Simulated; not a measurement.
# Density of states of HgS by PBE, RPBE and LDA

HgS, trigonal, space group P3₂21 (No. 154); a = 4.145 Å and c = 9.496 Å. The same cell was run with PBE, RPBE and LDA. Each set counts from its own valence-band top. Curves are smoothed (Gaussian, σ = 0.1 eV).

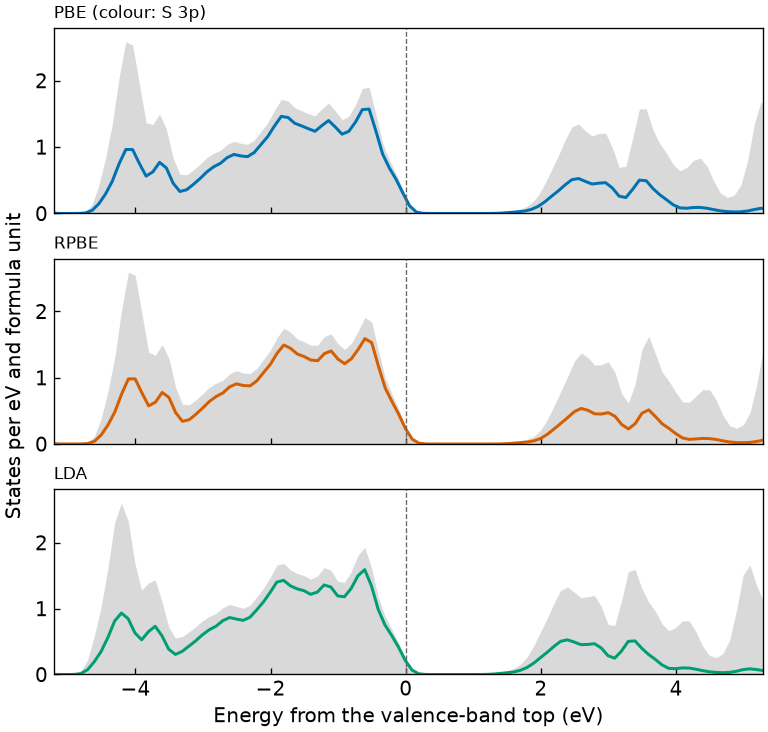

Means are taken over the group of filled bands that holds most of a shell.

```
level  gap (eV)  mean energy of filled S 3p (eV)  mean energy of filled Hg 5d (eV)
  PBE      1.41                            −1.96                             −6.28
 RPBE      1.49                            −1.94                             −6.28
  LDA      1.29                            −2.00                             −6.31
```

RPBE gives the widest gap, 1.49 eV, and LDA the narrowest, 1.29 eV. The mean energies in the table differ by less than 0.1 eV.

Spin–orbit coupling is left out; it splits the Hg 5d level in two, over 1 eV apart.

Unless a measurement is named, the values are calculated.

Measured cost of the runs behind these results (SCF, bands and DOS, HgS, 6 atoms, k-mesh 6×6×4, cutoff 420 eV, dense mesh 12×12×6), all on 2 threads of Arm Neoverse V2, shared host:

| level | wall time |
| --- | --- |
| PBE | 62 s |
| RPBE | 62 s |
| LDA | 61 s |
